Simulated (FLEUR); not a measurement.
## Energy of LuBi along an even scaling of the cell

System: LuBi (Fm-3m, 2 atoms in the cell).
Method: Kohn-Sham DFT of a periodic cell, PBE, all-electron, no spin polarisation (FLEUR MaX-R8.1 (later development tree)).

The 7 runs differ only in the geometry, by an even scaling of the cell at fixed fractional positions. The structure derives from a Materials Project entry.

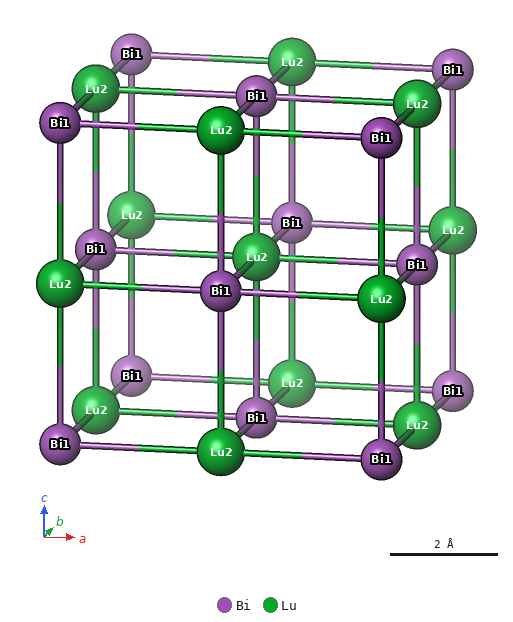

Figure 1. The structure of run 4 (ball-and-stick view of the cell 4 times as large as that of the calculation, set on its symmetry axes, seen slightly off an axis; atoms are numbered from 1 in the order of the input).

### Input of run 4
```
<?xml version="1.0" encoding="UTF-8" standalone="no"?>
<fleurInput fleurInputVersion="0.39">
   <comment>
      LuBi                                                                                                
   </comment>
   <calculationSetup>
      <cutoffs Kmax="4.1" Gmax="12.7" GmaxXC="12.7" numbands="0"/>
      <scfLoop itmax="60" minDistance="0.00001" maxIterBroyd="15" imix="Anderson" alpha="0.05" precondParam="0.0" spinf="2.0" sdNocoIR="T"/>
      <coreElectrons ctail="T" frcor="F" kcrel="0" coretail_lmax="0"/>
      <xcFunctional name="pbe" relativisticCorrections="F"/>
      <magnetism jspins="1"/>
      <soc l_soc="F" theta="0.0" phi="0.0" spav="F"/>
      <expertModes spex="0" secvar="F"/>
      <geometryOptimization l_f="T" forcealpha="1.0" forcemix="BFGS" epsdisp="0.0005" epsforce="0.0002"/>
      <ldaU l_linMix="F" mixParam="0.05" spinf="1.0"/>
   </calculationSetup>
   <cell>
      <bzIntegration valenceElectrons="46.0" mode="hist" fermiSmearingEnergy="0.00183747">
         <kPointListSelection listName="default-1"/>
         <!-- k-points included here -->
         <xi:include xmlns:xi="http://www.w3.org/2001/XInclude" href="kpts.xml"> </xi:include>
      </bzIntegration>
      <!-- symmetry operations included here -->
      <xi:include xmlns:xi="http://www.w3.org/2001/XInclude" href="sym.xml"> </xi:include>
      <bulkLattice scale="1.0">
         <bravaisMatrix>
            <row-1>    0.0000000000000000     5.8618680580829094     5.8618680580829094</row-1>
            <row-2>    5.8618680580829094     0.0000000000000000     5.8618680580829094</row-2>
            <row-3>    5.8618680580829094     5.8618680580829094     0.0000000000000000</row-3>
         </bravaisMatrix>
      </bulkLattice>
   </cell>
   <atomSpecies>
      <species name="Bismuth (Bi)" element="Bi" atomicNumber="83">
         <mtSphere radius="2.57" gridPoints="877" logIncrement="0.015"/>
         <atomicCutoffs lmax="11" lnonsphr="8"/>
         <electronConfig flipSpins="F">
            <coreConfig>(1s1/2) (2s1/2) (2p1/2) (2p3/2) (3s1/2) (3p1/2) (3p3/2) (4s1/2) (3d3/2) (3d5/2) (4p1/2) (4p3/2) (5s1/2) (4d3/2) (4d5/2) (4f5/2) (4f7/2)</coreConfig>
            <valenceConfig>(5p1/2) (5p3/2) (6s1/2) (5d3/2) (5d5/2) (6p1/2) (6p3/2)</valenceConfig>
            <stateOccupation state="(6p1/2)" spinUp="0.500000" spinDown="0.500000"/>
            <stateOccupation state="(6p3/2)" spinUp="1.000000" spinDown="1.000000"/>
         </electronConfig>
         <energyParameters s="6" p="6" d="5" f="5"/>
         <lo type="SCLO" l="1" n="5" eDeriv="0"/>
         <lo type="SCLO" l="1" n="5" eDeriv="1"/>
         <lo type="SCLO" l="0" n="6" eDeriv="2"/>
         <lo type="SCLO" l="2" n="5" eDeriv="2"/>
         <lo type="SCLO" l="3" n="5" eDeriv="2"/>
      </species>
      <species name="Lutetium (Lu)" element="Lu" atomicNumber="71">
         <mtSphere radius="2.66" gridPoints="879" logIncrement="0.015"/>
         <atomicCutoffs lmax="11" lnonsphr="8"/>
         <electronConfig flipSpins="F">
            <coreConfig>(1s1/2) (2s1/2) (2p1/2) (2p3/2) (3s1/2) (3p1/2) (3p3/2) (4s1/2) (3d3/2) (3d5/2) (4p1/2) (4p3/2) (4d3/2) (4d5/2)</coreConfig>
            <valenceConfig>(5s1/2) (5p1/2) (5p3/2) (6s1/2) (4f5/2) (4f7/2) (5d3/2) (5d5/2)</valenceConfig>
            <stateOccupation state="(5d3/2)" spinUp="0.200000" spinDown="0.200000"/>
            <stateOccupation state="(5d5/2)" spinUp="0.300000" spinDown="0.300000"/>
         </electronConfig>
         <energyParameters s="6" p="6" d="5" f="4"/>
         <lo type="SCLO" l="0" n="5" eDeriv="0"/>
         <lo type="SCLO" l="1" n="5" eDeriv="0"/>
         <lo type="SCLO" l="2" n="5" eDeriv="2"/>
         <lo type="SCLO" l="3" n="4" eDeriv="2"/>
      </species>
   </atomSpecies>
   <atomGroups>
      <atomGroup species="Bismuth (Bi)">
         <relPos label="                   1">.0000000000 .0000000000 .0000000000</relPos>
         <force calculate="T" relaxXYZ="TTT"/>
      </atomGroup>
      <atomGroup species="Lutetium (Lu)">
         <relPos label="                   2">1.000/2.000 1.000/2.000 1.000/2.000</relPos>
         <force calculate="T" relaxXYZ="TTT"/>
      </atomGroup>
   </atomGroups>
   <output dos="F" band="F" slice="F">
      <checks vchk="F" cdinf="F"/>
      <bandDOS minEnergy="-.5*Htr" maxEnergy="0.5*Htr" sigma="0.015" storeEVData="T"/>
      <vacuumDOS vacdos="F" integ="F" star="F" nstars="0" locx1="0.0" locy1="0.0" locx2="0.0" locy2="0.0" nstm="0" tworkf="0.0"/>
      <unfoldingBand unfoldBand="F" supercellX="1" supercellY="1" supercellZ="1"/>
      <plotting iplot="0" polar="F">
         <plot TwoD="T" vec1="  1.0  0.0  0.0" vec2="  0.0  1.0  0.0" vec3="  0.0  0.0  1.0" zero="  0.0  0.0  0.0" file="plot"/>
      </plotting>
      <chargeDensitySlicing numkpt="0" minEigenval="0.0" maxEigenval="0.0" nnne="0" pallst="F"/>
      <specialOutput eonly="F"/>
      <moessbauerParams electricFieldGradient="T" isomerShift="T" coreHyperfine="T" valenceHyperfine="T"/>
      <magneticCircularDichroism mcd="F" energyLo="-10.0" energyUp="0.0"/>
   </output>
  <!-- We include the file relax.xml here to enable relaxations (see documentation) -->
  <xi:include xmlns:xi="http://www.w3.org/2001/XInclude" href="relax.xml"> <xi:fallback/> </xi:include>
</fleurInput>
```

Command:
```bash
inpgen -f crystal.txt -profile fastHighL; fleur_MPI
```

Lattice vectors (Å) and fractional positions of run 4:
```
   0.000000    3.101967    3.101967
   3.101967    0.000000    3.101967
   3.101967    3.101967    0.000000
Bi  0.000000  0.000000  0.000000
Lu  0.500000  0.500000  0.500000
```

Run 3 has the same physical settings and fractional positions; its lattice vectors (Å) are:
```
   0.000000    3.081148    3.081148
   3.081148    0.000000    3.081148
   3.081148    3.081148    0.000000
```

### Results, with one run withheld

| run | volume per atom (Å³) | free energy per atom, from the lowest run given (meV) |
| --- | --- | --- |
| 1 | 28.057 | 34.01 |
| 2 | 28.654 | 17.93 |
| 3 | 29.251 | ? |
| 4 | 29.848 | 1.45 |
| 5 | 30.445 | 0.00 |
| 6 | 31.042 | 2.64 |
| 7 | 31.639 | 8.75 |

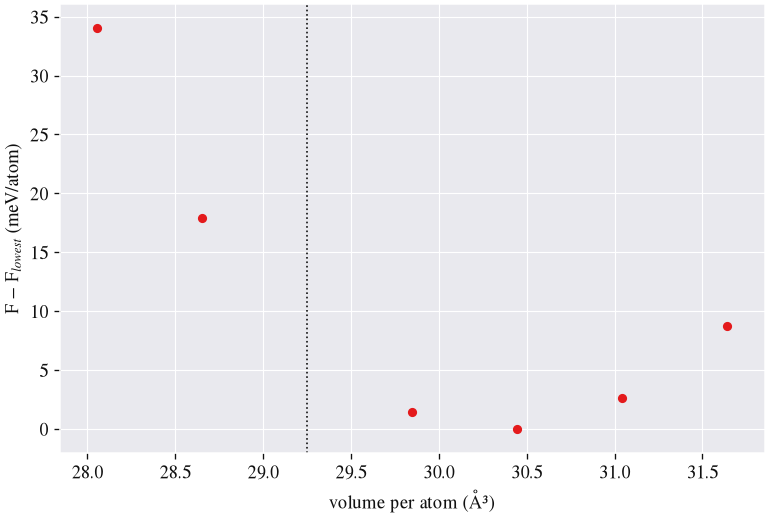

Figure 2. Free energy per atom of the runs given; the dotted line marks run 3.

Estimate the energy of run 3 from the others.

A cubic polynomial in V^(−2/3) (the Birch–Murnaghan form), fitted to the 6 runs given, misses them by at most 0.04 meV per atom. With x = V^(−2/3) − 0.10380 Å⁻², it reads F = 1.1377 + 2266.8 x + 1.1136e+06 x² + 9.9434e+05 x³ (meV per atom). At run 3 it gives 7.24 meV per atom, and the run itself gives 7.24. The fit has its minimum at 30.348 Å³ per atom, where V d²F/dV² gives 55.1 GPa: the bulk modulus at this level, since symmetry fixes the shape and the positions.

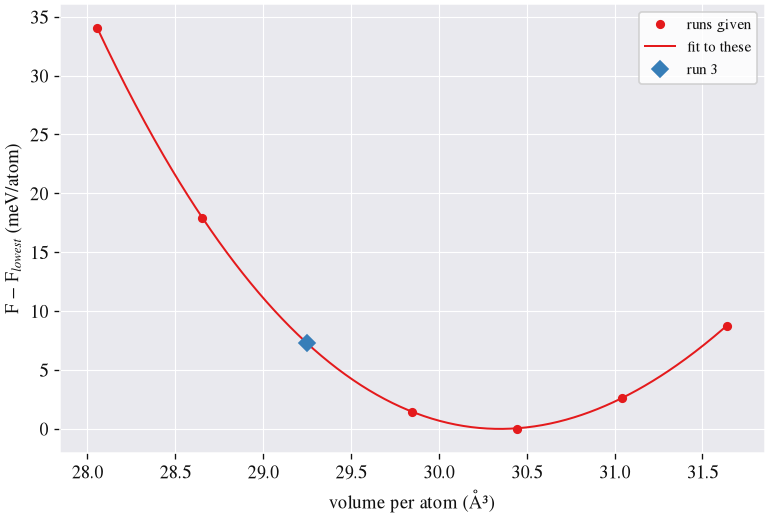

Figure 3. The fit and the withheld run.

### Output (run 3)
```
Welcome to FLEUR        (www.flapw.de)
      MaX-Release 8.1          (www.max-centre.eu)

 ========== k-point set info ==========
 Selected k-point list: default-1
 k-point list type: mesh
 8 x 8 x 8
 Number of k points: 29

 ------------Calculation Setup---------------------------
 Number of MPI-tasks      :            1
 Number of PE/node        :            1
 Number of OMP-threads    :            1
 Most efficient MPI parallelization for:
           1          29
 Additional eigenvalue parallelization possible
 Number of basis functions:          547
 Approximate size of matrices (H+S) per k-point:         0.004 GB
 --------------------------------------------------------

 Iteration:     1   Distance:      10.53367992 me/bohr^3

 Iteration:     2   Distance:       9.78385604 me/bohr^3

 Iteration:     3   Distance:       5.75710626 me/bohr^3

 Iteration:     4   Distance:       1.95997724 me/bohr^3

 Iteration:     5   Distance:       1.75472184 me/bohr^3

 Iteration:     6   Distance:       0.29555891 me/bohr^3

 Iteration:     7   Distance:       0.35968475 me/bohr^3

 Iteration:     8   Distance:       0.10867669 me/bohr^3

 Iteration:     9   Distance:       0.04428473 me/bohr^3

 Iteration:    10   Distance:       0.02653292 me/bohr^3

 Iteration:    11   Distance:       0.00728146 me/bohr^3

 Iteration:    12   Distance:       0.00386806 me/bohr^3

 Iteration:    13   Distance:       0.00168992 me/bohr^3

 Iteration:    14   Distance:       0.00003484 me/bohr^3

 Iteration:    15   Distance:       0.00008747 me/bohr^3

 Iteration:    16   Distance:       0.00007060 me/bohr^3

 Iteration:    17   Distance:       0.00002533 me/bohr^3

 Iteration:    18   Distance:       0.00000625 me/bohr^3

 ********************************************************************
 Run finished successfully
 Stop message:
   all done
 ********************************************************************
```

Notes: Spin–orbit coupling is left out, which matters for Bi.

Wall-clock times with 2 atoms in the input: PBE equation of state (6 runs), 44 to 55 s each; PBE single point, 91 s. They ran on one thread of Intel Xeon Platinum 8375C (Ice Lake). The times give a sense of scale, and aren't a controlled comparison. The hosts were shared with other jobs.
